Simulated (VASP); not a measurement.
## NiSb (Breithauptite): energy above the fitted minimum against volume, fitted and tested on a withheld row

System: NiSb (Breithauptite), 2 Ni and 2 Sb in the cell, space group P6_3/mmc. From the study “NiSb (Breithauptite) with LDA + U: from relaxation to properties”.

Method: Birch-Murnaghan fit, LDA, DFT+U (Ni d 4 eV); plane waves and PAW (VASP 6.6.1). Spin-orbit coupling is left out, and with elements this heavy it would split and shift bands near the Fermi level. The k-sampling is coarse for a metal, so the Fermi level, pressures and the shape of the cell carry errors. No search among competing phases was made, and a listed structure need not be the one stable at ambient conditions. All values are for a static lattice at zero temperature.

Computed values, one withheld:

| volume (Å³/atom) | energy above the fitted minimum (eV/atom) |
| --- | --- |
| 14.899 | 0.03300 |
| 15.216 | 0.01488 |
| 15.533 | 0.00415 |
| 15.85 | 0.00009 |
| 16.167 | 0.00188 |
| 16.484 | 0.00868 |
| 16.801 | ? |

What energy above the fitted minimum should the row at volume = 16.801 Å³/atom hold? Fit a suitable law to the other rows.

**Law.** Energy against volume follows the Birch–Murnaghan form, which is a polynomial in the Eulerian strain: third order, a cubic in t = (V/15.85)^(−2/3) − 1. In symbols, E = c0 + c1 t + c2 t² + c3 t³, with energy above the fitted minimum in eV/atom.

**Fit.** Least squares on 6 rows gives c0 = 1.0811e-4, c1 = 0.0781702, c2 = 16.213 and c3 = 11.4721.

| volume (Å³/atom) | t | computed | fit | computed − fit |
| --- | --- | --- | --- | --- |
| 14.899 | 0.042113 | 0.03300 | 0.033011 | -0.000011 |
| 15.216 | 0.027588 | 0.01488 | 0.014846 | 0.000034 |
| 15.533 | 0.01356 | 0.00415 | 0.004178 | -0.000028 |
| 15.85 | 0 | 0.00009 | 0.000108 | -0.000018 |
| 16.167 | -0.013115 | 0.00188 | 0.001846 | 0.000034 |
| 16.484 | -0.025808 | 0.00868 | 0.008692 | -0.000012 |

The slope vanishes at t = -0.002417, so the minimum lies at V = 15.85 × (1 + t)^(−3/2) = 15.91 Å³/atom. There B = V d²E/dV² = (4/9)(1 + t)² (d²E/dt²) / V = 144 GPa.

**Prediction.** At volume = 16.801 Å³/atom, t = -0.038101, so the law predicts 0.020032 eV/atom. The computed value is 0.02013 eV/atom, 0.000098 above the prediction. The row lies beyond the fitted rows, so this is an extrapolation. The miss is 4 times the rms residual of the fit, 0.000025.

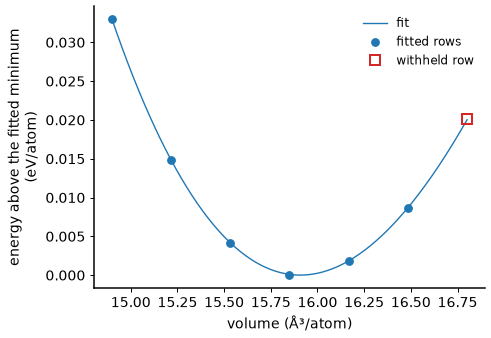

The rows, the fitted law and the withheld row.

Wall times in the study that this comes from, which may hold more runs than are used here (VASP, LDA+U, spin-polarised, NiSb, cutoff 400 eV), all on 8 MPI ranks of AMD EPYC 9R45 (Zen 5), shared host:

| run | atoms | k-mesh | runs | wall time |
| --- | --- | --- | --- | --- |
| SCF | 4 | 7×7×5 | 10 | 4.2 to 7.8 s each |
| SCF | 8 | 7×7×3 | 1 | 17 s |
| SCF | 8 | 7×7×7 | 1 | 61 s |
| SCF | 8 | 7×7×5 | 1 | 42 s |
| cell relaxation | 4 | 7×7×5 | 2 | 12 to 32 s each |
| SCF and bands | 4 | 7×7×5 | 1 | 27 s |
| SCF and DOS | 4 | 10×10×7 | 1 | 16 s |
| SCF and field gradients | 4 | 7×7×5 | 1 | 6.4 s |

[Hosts, paths, dates, database ids (printed as entryN), source tags and the programs' standing remarks are cut or masked in the printed files.]

[A measured line is paired with the nearest computed mode of its activity, which favours agreement.]

[In band tables of VASP the shares of atoms and orbitals are scaled to a sum of 1 inside the atoms' spheres.]
